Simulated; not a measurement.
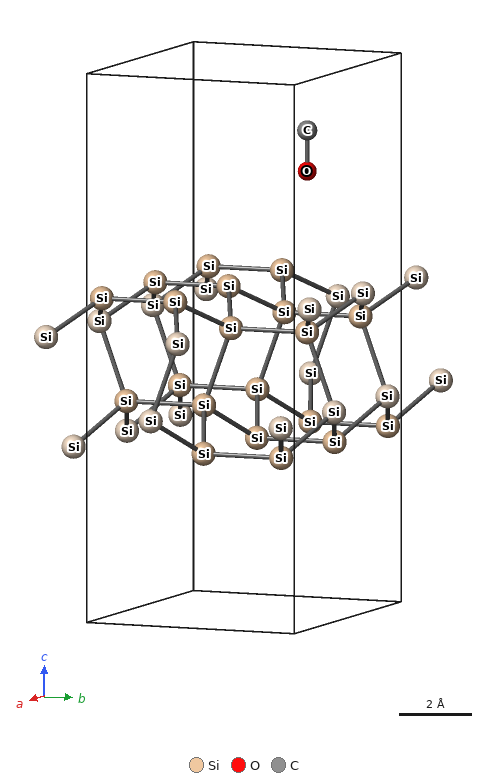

**Figure 1.** The structure (ball-and-stick view of the cell of the calculation, with the vacuum cut short, seen slightly off an axis; neighbours outside the cell are drawn fainter). An atom can appear more than once, as a periodic image. Near neighbours in the periodic cell (some may lie outside the picture): Si has 3 Si at 2.23 to 2.36 Å; Si has 4 Si at 2.29 to 2.36 Å; O has 1 C at 1.15 Å; C has 1 O at 1.15 Å.

Run report: Si₁₆CO, single-point calculation

The run: single-point calculation of Si₁₆CO (slab, 18 atoms in the cell). Method and program: DFT PBE+D3(BJ), scalar-relativistic, plane waves, PAW, PAW set soft_1, no spin polarisation.

The structure derives from a Materials Project entry. Figures and captions count atoms from 1; the log counts them from 0 in places.

## Input file
```yaml
crystal:
  lattice:
    - [7.6310340394, 0.0, 0.0]
    - [0.0, 6.3129357895, 0.0]
    - [0.0, 0.0, 23.3818711397]
  atoms:
    - { symbol: Si, position: [0.0, 0.9369021388, 0.1710727074] }
    - { symbol: Si, position: [0.5, 0.9369021388, 0.1710727074] }
    - { symbol: Si, position: [0.0, 0.5630978612, 0.1710727074] }
    - { symbol: Si, position: [0.5, 0.5630978612, 0.1710727074] }
    - { symbol: Si, position: [0.25, 0.4369021388, 0.2181794972] }
    - { symbol: Si, position: [0.75, 0.4369021388, 0.2181794972] }
    - { symbol: Si, position: [0.25, 0.0630978612, 0.2181794972] }
    - { symbol: Si, position: [0.75, 0.0630978612, 0.2181794972] }
    - { symbol: Si, position: [0.25, 0.9332664454, 0.3129675409] }
    - { symbol: Si, position: [0.75, 0.9332664454, 0.3129675409] }
    - { symbol: Si, position: [0.25, 0.5667335546, 0.3129675409] }
    - { symbol: Si, position: [0.75, 0.5667335546, 0.3129675409] }
    - { symbol: Si, position: [0.0, 0.4266292815, 0.3520621207] }
    - { symbol: Si, position: [0.5, 0.4266292815, 0.3520621207] }
    - { symbol: Si, position: [0.0, 0.0733707185, 0.3520621207] }
    - { symbol: Si, position: [0.5, 0.0733707185, 0.3520621207] }
    - { symbol: O, position: [0.25, 0.6766292815, 0.484643469] }
    - { symbol: C, position: [0.25, 0.6766292815, 0.5338268723] }
basis:
  ecutwfc: 420
kpoints:
  mp_grid: { grid: [4, 4, 1] }
hamiltonian:
  xc: pbe
  pseudopotentials: { kind: paw, paw: { folder: soft_1 } }
  dispersion: d3bj
scf:
  occupations: { method: gaussian, width: 0.05 }
output:
  forces: true
  eigenvalues: true
  write_density: true
  write_potential: true
  elf: true
  volumetric_format: npy
efield:
  axis: 3
  dipole_correction: true
  ramp_width: 0.04
```

Run on 1 thread of Arm Neoverse V2, 24 GiB of memory available, shared host.

Launched with:
```bash
dft run input.yaml --threads 1 --pin off --max-ram 3072MiB --backend cpu --events-out ev --progress --plain --runs-dir out
```

## The program's output
```
Engine: dft, aarch64-unknown-linux-gnu
Pseudopotentials: kind: paw
Pseudopotential: Si, paw, valence charge 4, recommended cutoff 420 eV (normal), [file]
Pseudopotential: O, paw, valence charge 6, recommended cutoff 420 eV (normal), [file]
Pseudopotential: C, paw, valence charge 4, recommended cutoff 420 eV (normal), [file]
Functional definition: PBE
  parameter kappa = 0.804
  parameter beta = 0.06672455060314922
  exchange = pbe_x(kappa = kappa, mu = beta*pi^2/3)
  correlation = pbe_c(beta = beta)
Crystal: 18 atoms, lattice volume = 1126.404 Å³
Basis set: ecut = 420 eV, 22067 PW (Γ), exchange–correlation on 108×90×320 points (8 copies of the dense FFT grid, shifted against one another)
Bands: 55, of which v1, the nominal top of the filled ones, is band 37 counted from 1 (36 counted from 0)
Symmetry: 2 space group operations
Space group: Pm (ITA 6), of the structure as read, at distance tolerance 1.0e-4 Å
k-points: 9 of 16 (time reversal used)
Non-local potential: Si, projectors of the file, l = 0: 2, l = 1: 2, l = 2: 1
Non-local potential: O, projectors of the file, l = 0: 2, l = 1: 2, l = 2: 1
Non-local potential: C, projectors of the file, l = 0: 2, l = 1: 2, l = 2: 1
PAW form: soft (Blöchl's): semilocal exchange-correlation on the pseudo side does not see the compensation charge
PAW one-centre angular grid: Si, 110 points (default); XC on 64 Gauss nodes
PAW one-centre angular grid: O, 110 points (default); XC on 64 Gauss nodes
PAW one-centre angular grid: C, 110 points (default); XC on 64 Gauss nodes
Initial wavefunctions: pseudopotential atomic-orbital guess
Functional: x = pbe(κ = 0.804, μ = 0.2195149727645171), c = pbe(β = 0.06672455060314922)
SCF iter   1: F=—  HF=-10989.028219 eV  |F-HF|=—  |Δ(HF+E_count)|=         —  Δρ=3.01e-2  dr2=1.23e1  ethr=3.10e-3  p=0.000 e·Å  D=2.07e-7 V/Å  ΔV_dip=-0.00 eV  dr2_dipole=5.40e-4  V_vac-E_F(+/−)=6.15/6.15 eV  ⟨swp⟩=9.4  Hψ=3137  notcnv=0  defer=22
efield: sawtooth ramp at fractional position 0.8324 (placed from the atoms, in the widest stretch of the axis that holds none; the zero of the levels goes with the place), width 0.0400; the density the first Hamiltonian is built on has a dipole p = 0.000 e·Å; the dipole correction subtracts the counter field D = 2.07e-7 V/Å, which shifts the + side's vacuum level by -0.00 eV against the − side's; the planar-averaged density in the ramp window peaks in size at 2.6e-7 e/Å³
preconditioner: auto → LDOS  [insulator: Δε(μ)=0.079 eV  Ē_g=7.771 eV  σ=0.050 eV  W_gap=0.50  n_scr=102 (ndim 8)  ℏωp=9.4 eV  f_vac=0.571  D(μ)=4.28/eV (n_scr^D=8)  ε∞_Penn≈2.5  β→1.0]
SCF iter   2: F=—  HF=-10988.564665 eV  |F-HF|=—  |Δ(HF+E_count)|=   4.64e-1  Δρ=3.42e-2  dr2=1.36e1  ethr=3.10e-3  p=0.219 e·Å  D=3.52e-2 V/Å  ΔV_dip=-0.82 eV  dr2_dipole=3.09e-1  V_vac-E_F(+/−)=3.75/4.58 eV  ⟨swp⟩=4.1  Hψ=1410  notcnv=0  defer=105
SCF iter   3: F=—  HF=-10987.930040 eV  |F-HF|=—  |Δ(HF+E_count)|=   6.35e-1  Δρ=2.77e-2  dr2=8.70e0  ethr=3.10e-3  p=-0.182 e·Å  D=-2.92e-2 V/Å  ΔV_dip=0.68 eV  dr2_dipole=3.71e-2  V_vac-E_F(+/−)=5.81/5.13 eV  ⟨swp⟩=3.9  Hψ=1357  notcnv=0  defer=110
SCF iter   4: F=—  HF=-10986.188463 eV  |F-HF|=—  |Δ(HF+E_count)|=    1.74e0  Δρ=1.10e-2  dr2=1.53e0  ethr=3.10e-3  p=-0.086 e·Å  D=-1.38e-2 V/Å  ΔV_dip=0.32 eV  dr2_dipole=1.91e-2  V_vac-E_F(+/−)=5.29/4.97 eV  ⟨swp⟩=2.1  Hψ=800  notcnv=0  defer=108
SCF iter   5: F=—  HF=-10985.861103 eV  |F-HF|=—  |Δ(HF+E_count)|=   3.27e-1  Δρ=2.15e-3  dr2=6.63e-2  ethr=2.07e-3  p=-0.006 e·Å  D=-1.01e-3 V/Å  ΔV_dip=0.02 eV  dr2_dipole=2.95e-4  V_vac-E_F(+/−)=4.85/4.83 eV  ⟨swp⟩=2.0  Hψ=698  notcnv=0  defer=109
SCF iter   6: F=—  HF=-10985.851887 eV  |F-HF|=—  |Δ(HF+E_count)|=   9.22e-3  Δρ=2.60e-4  dr2=1.44e-3  ethr=8.96e-5  p=0.010 e·Å  D=1.54e-3 V/Å  ΔV_dip=-0.04 eV  dr2_dipole=1.11e-6  V_vac-E_F(+/−)=4.72/4.75 eV  ⟨swp⟩=2.4  Hψ=879  notcnv=0  defer=110
SCF iter   7: F=—  HF=-10985.852108 eV  |F-HF|=—  |Δ(HF+E_count)|=   2.21e-4  Δρ=1.03e-4  dr2=2.43e-4  ethr=1.95e-6  p=0.008 e·Å  D=1.34e-3 V/Å  ΔV_dip=-0.03 eV  dr2_dipole=1.12e-6  V_vac-E_F(+/−)=4.71/4.74 eV  ⟨swp⟩=2.0  Hψ=672  notcnv=0  defer=110
SCF iter   8: F=—  HF=-10985.852125 eV  |F-HF|=—  |Δ(HF+E_count)|=   1.72e-5  Δρ=3.60e-5  dr2=2.94e-5  ethr=3.28e-7  p=0.007 e·Å  D=1.06e-3 V/Å  ΔV_dip=-0.02 eV  dr2_dipole=3.08e-8  V_vac-E_F(+/−)=4.71/4.74 eV  ⟨swp⟩=2.0  Hψ=645  notcnv=0  defer=110
SCF iter   9: F=—  HF=-10985.852144 eV  |F-HF|=—  |Δ(HF+E_count)|=   1.86e-5  Δρ=1.45e-5  dr2=5.18e-6  ethr=3.98e-8  p=0.006 e·Å  D=9.52e-4 V/Å  ΔV_dip=-0.02 eV  dr2_dipole=1.18e-8  V_vac-E_F(+/−)=4.71/4.73 eV  ⟨swp⟩=2.0  Hψ=703  notcnv=0  defer=110
SCF iter  10: F=—  HF=-10985.852145 eV  |F-HF|=—  |Δ(HF+E_count)|=   8.13e-7  Δρ=4.40e-6  dr2=4.49e-7  ethr=7.01e-9  p=0.006 e·Å  D=9.12e-4 V/Å  ΔV_dip=-0.02 eV  dr2_dipole=1.63e-8  V_vac-E_F(+/−)=4.71/4.73 eV  ⟨swp⟩=2.0  Hψ=657  notcnv=0  defer=110
SCF iter  11: F=-10985.852145 eV  HF=-10985.852145 eV  |F-HF|=1.99e-8  |Δ(HF+E_count)|=   2.19e-7  Δρ=1.08e-6  dr2=2.66e-8  ethr=1.35e-10  p=0.006 e·Å  D=9.08e-4 V/Å  ΔV_dip=-0.02 eV  dr2_dipole=1.67e-11  V_vac-E_F(+/−)=4.71/4.73 eV  ⟨swp⟩=28.4  Hψ=5993  notcnv=0
SCF 1 converged in 11 iterations: F = -10985.852145 eV  dr2 = 2.66e-8
  greatest PAW one-centre occupation: 0.892 electrons in one spin orbital (limit 2), on the O atom at site 16 (counted from 0), in its partial waves of l = 0
```

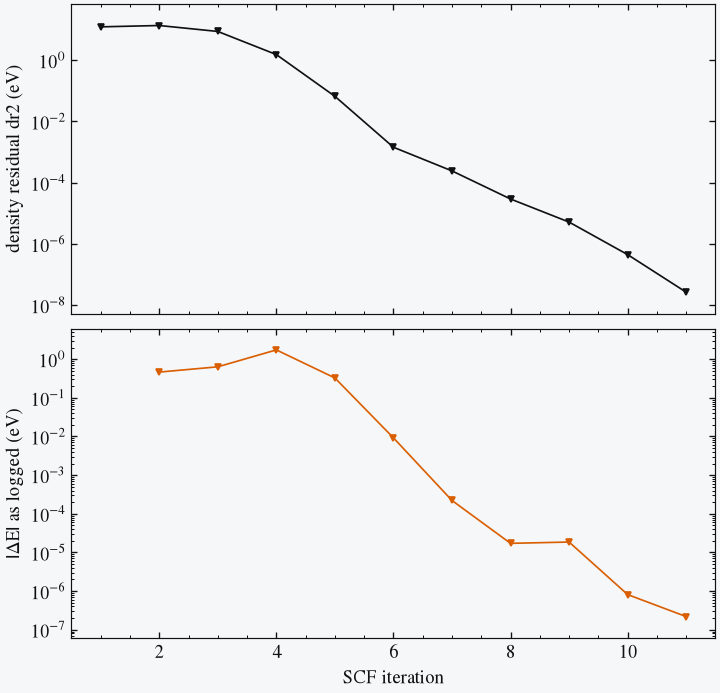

**Figure 2.** Convergence of the self-consistent field: density residual dr2 and size of the energy change against the SCF iteration. The residual falls almost steadily, with no more than small rises.

```
WARN: The output density's exchange-correlation potential varies sharply where the density is thin. Do not read a vacuum level from v_tot or v_xc, or from such a field of the output density. On a cell that repeats whose density bears no net charge and no dipole along the vacuum's axis use v_es (v_loc + v_h of the components); under efield.dipole_correction with no amplitude use v_es + v_field, which holds any external_charges[].barrier, or the levels of the report's work_function block, which leave it out; under a non-zero efield.amplitude the vacuum is tilted and has no level; on a cell that repeats and bears such a dipole with no correction it is tilted too, and efield.dipole_correction with no amplitude gives each side of its ramp a level where efield: is served; in a cell that repeats whose density bears a net charge (total_charge, or a fill off its count) it is curved and has none; of a slab under crystal.periodic whose density bears no net charge use v_es, which has a level on each side, short of where the two are joined; of another it falls or rises all the way out and has none; of a slab beside external_charges read slab_vacuum_level instead, which it has where they leave it neutral. The grid or the basis barely resolves most such structure, and the values can differ between equally converged runs; as a rule a tighter scf.convergence.dr2_threshold does not remove it. Where the density itself ripples (under the LDA too) a higher basis.ecutwfc lessens it. The files hold the spikes' plane waves up to the density's cutoff. Files: v_tot_of_output_density and the like, and their columns of v_z.tsv (output.write_potential); v_xc_of_output_density and the like, and their columns of v_comp_z.tsv (output.write_potential_components). Measured: with its Gaussian average of σ = 0.25 Å subtracted twice, the exchange-correlation potential is over 0.1 eV at 1692 of the grid points where the equally averaged density (valence and model cores) is under 1e-3 e/Å³, and 1.20 eV at the most among them, at an averaged density of 1.9e-4 e/Å³. The input density's (outcome.potential() and, of a run that writes arrays, v_tot and v_xc) is over 0.1 eV, so measured, at 1690 points of its own thin density, 1.20 eV at the most. See output.write_potential in the manual, Limitations
SCF converged after 11 iterations
Free energy (F): -10985.852145 eV
Harris-Foulkes:  -10985.852145 eV  (|F-HF|=1.99e-8)
Internal energy: -10985.847706 eV  (E = F + TS)
E sigma→0 (E₀):  -10985.849926 eV
Entropy (-TS):   -0.004439 eV (-0.247 meV/atom)
Fermi energy:    -1.399528 eV
Dipole field:    D = 0.000911 V/Å  (p = 0.005668 e·Å, saw-weighted, corrected)
Work function:   Φ+ = 4.7090 eV   Φ− = 4.7303 eV
Levels:          The Fermi level and band energies are counted from a zero that moves with the ramp; work functions are not
--- Per-component energies (eV) ---
  E_band       = -517.779147
  E_kinetic    = 881.306829
  E_local      = -17844.728003  (includes V_loc(G=0)·N_el)
  E_nonlocal   = 444.621257
  E_hartree    = 8484.725584
  E_xc         = -1008.602788
  E_vxc        = -894.506239  (∫ρ·V_xc dr)
  E_paw        = -8445.346137  (= ΣΔE_a)
  E_vpaw       = -74.015074  (= ΣTr[D̂ρ^β])
  E_aug_tail   = 0.001395  (compensation charges beyond the density's cutoff)
  E_efield     = 0.000003  (sawtooth field / dipole correction)
  E_vefield    = 0.088779  (∫n·V_field dr)
  E_ewald      = 6506.445442
  E_disp       = -4.271288  (pairwise vdW)
  E_smearing   = -0.004439  (= −TS)
  E_closure    = -0.000000  (closes the sum)
  Σ components = -10985.852145   (vs F -10985.852145, Δ=0.00e0)
--- Forces (eV/Å), atoms counted from 1 ---
  atom   1  Si     0.00060100    -0.78342542     0.62338459
  atom   2  Si    -0.00060100    -0.78342542     0.62338459
  atom   3  Si    -0.00184077     0.78335608     0.62085570
  atom   4  Si     0.00184077     0.78335608     0.62085570
  atom   5  Si     0.00000000     0.01580485    -0.58164058
  atom   6  Si     0.00000000     0.01517084    -0.58886315
  atom   7  Si     0.00000000    -0.01722667    -0.58806665
  atom   8  Si     0.00000000    -0.01499195    -0.59173651
  atom   9  Si     0.00000000    -0.00263328    -0.00116947
  atom  10  Si     0.00000000    -0.00179460    -0.00021720
  atom  11  Si     0.00000000     0.00276010    -0.00076836
  atom  12  Si     0.00000000     0.00158492    -0.00146046
  atom  13  Si     0.00297371    -0.07233110    -0.02998917
  atom  14  Si    -0.00297371    -0.07233110    -0.02998917
  atom  15  Si     0.00360495     0.06903494    -0.01884918
  atom  16  Si    -0.00360495     0.06903494    -0.01884918
  atom  17  O      0.00000000     0.00933256     1.50712307
  atom  18  C      0.00000000    -0.00127600    -1.54405876
  max |Σ_I F_I| component: 5.42e-5 eV/Å
--- Band table (eV; the first three rows and the last of 9) ---
  k-point 0: bands = ["-25.8986", "-13.0621", "-11.7487", "-11.3704", "-11.0280", "-10.6945", "-10.4456", "-9.7869", "-9.3870", "-9.3022", "-8.9683", "-8.6542", "-8.5338", "-8.5305", "-8.2293", "-7.7713", "-7.1183", "-6.7769", "-5.9443", "-5.8150", "-5.6748", "-5.3958", "-5.2096", "-4.8235", "-4.7522", "-4.0644", "-4.0424", "-3.8658", "-3.0712", "-3.0368", "-2.7468", "-2.6411", "-2.4364", "-2.3036", "-2.0051", "-1.5040", "-1.4671", "-1.3374", "-1.1149", "-0.2032", "0.0667", "0.3018", "0.6947", "0.8189", "0.9316", "0.9830", "1.1650", "1.6546", "1.6607", "1.6670", "1.6940", "1.8145", "2.0592", "2.0954", "2.4666"]
  k-point 1: bands = ["-25.8986", "-12.8597", "-11.5545", "-11.3644", "-11.1869", "-11.0240", "-10.3305", "-10.0907", "-9.8783", "-9.7001", "-8.7375", "-8.5349", "-8.5333", "-8.1416", "-7.8419", "-7.6396", "-7.3261", "-7.3208", "-5.9416", "-5.8673", "-5.1017", "-5.0547", "-4.7582", "-4.6262", "-4.1378", "-3.8984", "-3.5438", "-3.4568", "-3.4230", "-3.3609", "-2.9119", "-2.7925", "-2.4877", "-2.4778", "-2.1452", "-1.8493", "-1.5707", "-1.4509", "-1.0712", "-0.4577", "-0.0383", "0.1672", "0.3094", "0.6114", "0.8949", "0.9419", "0.9612", "1.0273", "1.5109", "1.6627", "1.7853", "1.8869", "2.0780", "2.1603", "2.4313"]
  k-point 2: bands = ["-25.8986", "-12.3025", "-12.2293", "-11.0524", "-11.0185", "-10.9146", "-10.7245", "-10.5571", "-10.1762", "-9.6204", "-8.5408", "-8.5365", "-8.3868", "-8.2567", "-8.1163", "-8.0542", "-6.9787", "-6.8689", "-5.9286", "-5.4396", "-5.4096", "-4.1398", "-4.1128", "-4.0756", "-3.7825", "-3.7433", "-3.7269", "-3.6917", "-3.4674", "-3.4265", "-3.3879", "-2.5915", "-2.4799", "-2.4348", "-2.3781", "-2.3690", "-1.9248", "-1.1685", "-0.9585", "-0.6615", "-0.4074", "0.2750", "0.4564", "0.4816", "0.6150", "0.7027", "0.8201", "0.8843", "0.9503", "0.9679", "1.0741", "1.6773", "1.6903", "1.7586", "1.8208"]
  k-point 8: bands = ["-25.8986", "-11.7639", "-11.7631", "-11.7097", "-11.7094", "-11.0302", "-10.5358", "-10.5344", "-10.3980", "-10.3935", "-8.5352", "-8.5347", "-7.5213", "-7.5206", "-7.3867", "-7.3861", "-6.1589", "-6.1585", "-6.0844", "-6.0835", "-5.9299", "-4.8590", "-4.8564", "-4.6645", "-4.6565", "-4.0519", "-4.0508", "-3.9216", "-3.9215", "-3.4072", "-3.4056", "-3.3038", "-3.2997", "-2.0619", "-2.0577", "-1.8595", "-1.8523", "-1.1168", "-1.1166", "-0.8768", "-0.8592", "0.8771", "0.9268", "1.0006", "1.0072", "1.0822", "1.0948", "1.9569", "1.9593", "1.9868", "2.0162", "2.6607", "2.6937", "2.8976", "2.8983"]
```

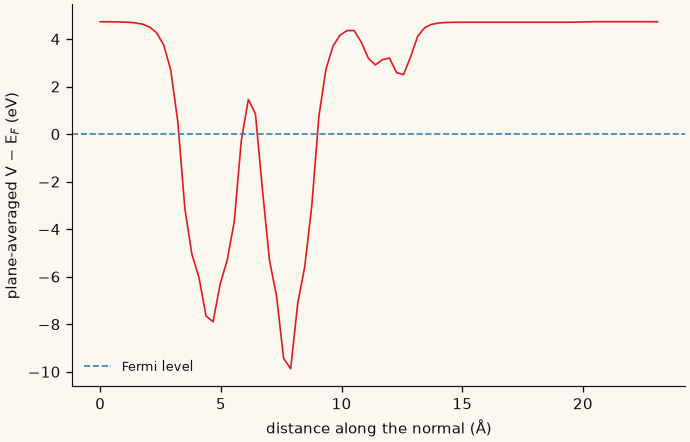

**Figure 3.** Plane average of the electrostatic potential energy of an electron across the cell, from the Fermi level. The vacuum level lies 4.71 eV above the Fermi level on the upper side and 4.73 eV on the lower.

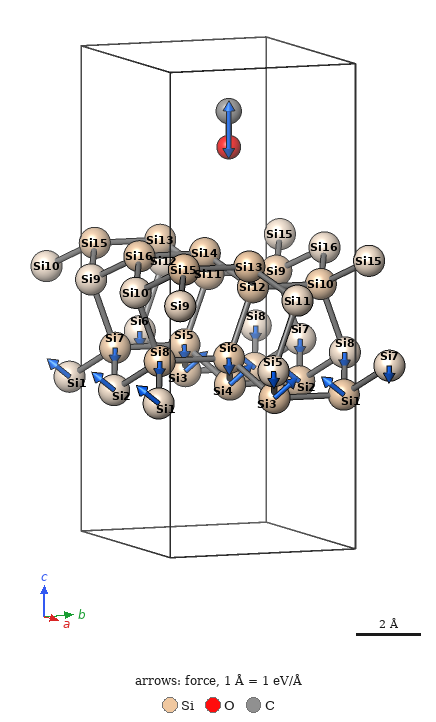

**Figure 4.** Forces on the atoms as blue arrows (ball-and-stick view of the cell of the calculation, with the vacuum cut short, seen slightly off an axis; neighbours outside the cell are drawn fainter; atoms are numbered from 1 in the order of the input); the smallest are left out. The largest act on C18 (1.54 eV/Å); O17 (1.51 eV/Å); Si1, Si2, Si3, Si4 (1.00 eV/Å); Si6, Si7, Si8 (0.59 eV/Å), among others. The geometry is not a stationary point of this energy.

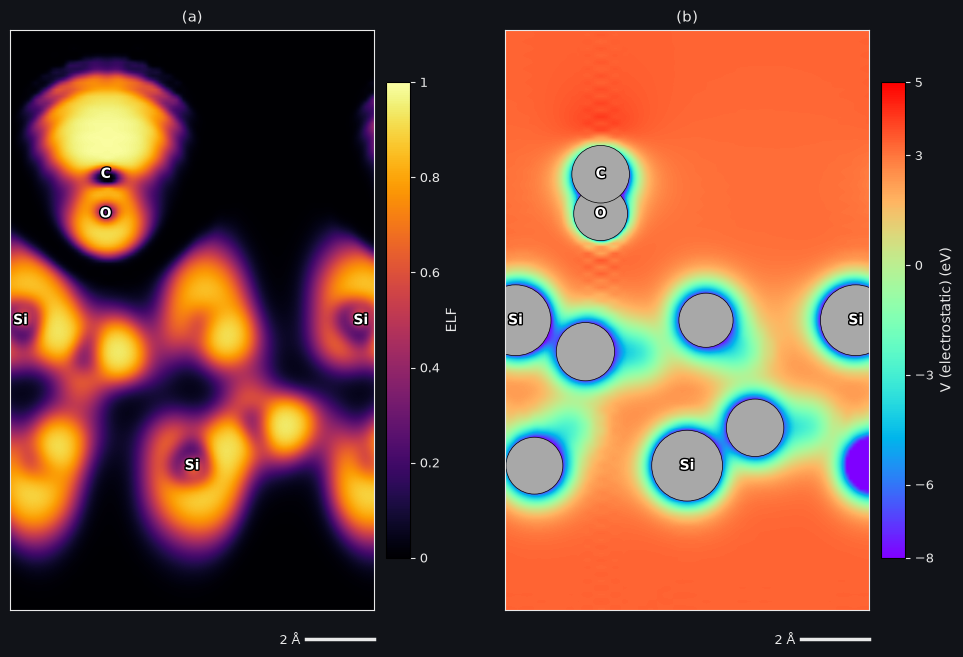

**Figure 5.** (a) ELF; (b) electrostatic potential (local pseudopotential plus Hartree) felt by an electron on the (11̄0) plane of the calculation cell, a cut from vacuum to vacuum. Grey discs, where drawn, cover atomic cores. Atoms in the plane: Si, O and C. C–O (1.15 Å): the ELF peaks at about 0.85 between the atoms (inside overlapping PAW spheres, so only a guide); a double or triple bond. In a PAW calculation such maps are meaningful between the atoms, not at the nuclei.

## Key numbers

```csv
quantity,value
outcome,converged
electrons treated,74
free energy,−10985.8521 eV
"work function, top face",4.71 eV
"work function, bottom face",4.73 eV
Fermi energy,−1.400 eV
gap on the k-point mesh,none (metallic)
work function (upper face),4.71 eV
largest force (length of the vector),1.544 eV/Å
wall time,74 s
peak memory,1.1 GiB
```

## Remarks

Warnings of the run: the exchange-correlation potential is rough where the density is thin.
